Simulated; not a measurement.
**Run report: Li$_{7}$H$_{7}$, single-point calculation**

- system: Li$_{7}$H$_{7}$, multiplicity 3
- method: UKS PBE0-D4/def2-TZVP

The geometry comes from this level: PBE-D4/def2-TZVP.

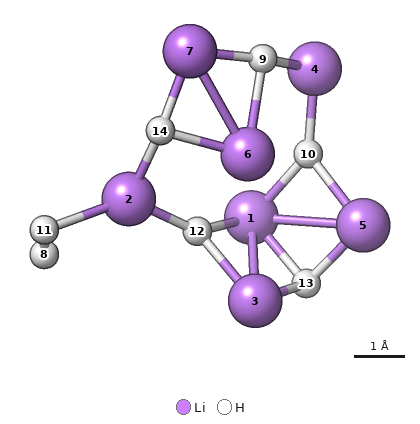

Fig. 1: The input geometry (ball-and-stick view, seen at a tilt; atoms are numbered from 1 in the order of the input). Sticks mark near contacts.

The input:
```yaml
crystal:
  periodic: [false, false, false]
  atoms:
    - {symbol: Li, position_ang: [-0.708266, -1.588038, -1.214119]}
    - {symbol: Li, position_ang: [-0.666817, 1.755751, -0.399914]}
    - {symbol: Li, position_ang: [-2.165445, -0.948927, 0.772500]}
    - {symbol: Li, position_ang: [2.577533, -1.715317, -0.207527]}
    - {symbol: Li, position_ang: [-0.286694, -2.967763, 0.883206]}
    - {symbol: Li, position_ang: [0.728341, -0.136983, 0.627572]}
    - {symbol: Li, position_ang: [2.576603, 1.577839, 0.449052]}
    - {symbol: H, position_ang: [-2.082908, 3.247585, -0.670399]}
    - {symbol: H, position_ang: [2.665458, -0.137850, 0.403380]}
    - {symbol: H, position_ang: [0.845719, -2.033499, -0.285190]}
    - {symbol: H, position_ang: [-1.552106, 3.601131, -0.261027]}
    - {symbol: H, position_ang: [-1.082229, 0.040461, -0.393491]}
    - {symbol: H, position_ang: [-1.725823, -2.470418, -0.010756]}
    - {symbol: H, position_ang: [0.876623, 1.776030, 0.306701]}
basis:
  gaussian: {orbitals: def2-TZVP}
magnetization: {spin_polarized: true, initial_magnetization: 2}
hamiltonian: {xc: pbe0, dispersion: d4}
scf: {omitted_lower_state_checks: [starts]}
output: {orbitals: {seedname: orbitals}}
```

Hardware: 4 threads of Intel Xeon @ 2.50GHz, 180 GiB of memory available, shared host.

Launched with:
```bash
dft run in.yaml --threads 4 --pin off --events-out ev --progress --plain --max-ram 3916MiB
```

What the program printed:
```
Functional definition: PBE0
  name "PBE0"
  cite "Adamo & Barone, J. Chem. Phys. 110, 6158 (1999) doi:10.1063/1.478522"
  cite "Perdew, Burke & Ernzerhof, Phys. Rev. Lett. 77, 3865 (1996) doi:10.1103/PhysRevLett.77.3865"
  parent pbe
  parameter a = 0.25
  parameter kappa = 0.804
  parameter beta = 0.06672455060314922
  exchange = (1 - a)*pbe_x(kappa = kappa, mu = beta*pi^2/3) + a*exact_x
  correlation = pbe_c(beta = beta)
these checks for a lower state are left out or cut short: starts
1211 factors; their error is unknown
mean field evaluation 1: about -1537.9058 eV, gradient 2.1e1 eV
mean field evaluation 2: about -1540.4606 eV, gradient 1.4e1 eV
mean field evaluation 4: about -1542.6556 eV, gradient 1.3e0 eV
mean field evaluation 8: about -1542.7404 eV, gradient 1.9e-1 eV
mean field evaluation 16: about -1542.7613 eV, gradient 8.0e-3 eV
mean field evaluation 32: about -1542.7613 eV, gradient 3.8e-5 eV
mean field -1542.76127528 eV, -56.6954311455 hartree, gradient 5.2e-6 eV, S^2 2.001445; 0 other end points of the search recorded, 0 dependent functions left out
reference -1542.76133376 eV, -56.6954332945 hartree; 15, 13 occupied and 125, 127 virtual orbitals, 1211 factors
Total energy: -1542.97647293 eV, -56.7033395133 hartree
Checks for a lower state left out: starts
```

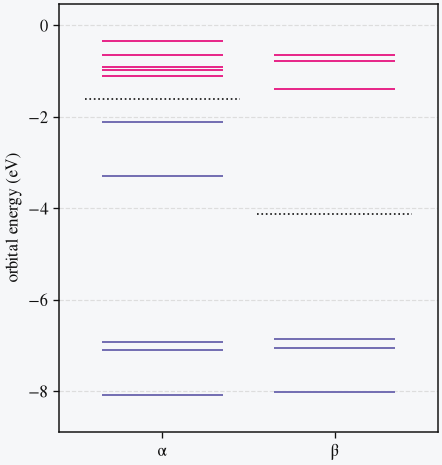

Fig. 2: Orbital energies near the frontier for α and β spins; the dotted line parts filled from empty levels, and levels within 0.02 eV of each other stand side by side. α: highest filled −2.11 eV, lowest empty −1.11 eV, 1.00 eV apart; β: highest filled −6.87 eV, lowest empty −1.38 eV, 5.49 eV apart.

Summary:

```tsv
quantity	value
outcome	converged
total energy	−1542.9765 eV
mean-field energy	−1542.7613 eV
dispersion energy	−0.2151 eV
⟨S²⟩	2.001
SCF solution under orbital rotations	stable
HOMO (either spin)	−2.11 eV
LUMO (either spin)	−1.38 eV
wall time	8.5 s (CPU time 30 s)
peak memory	0.4 GiB
```
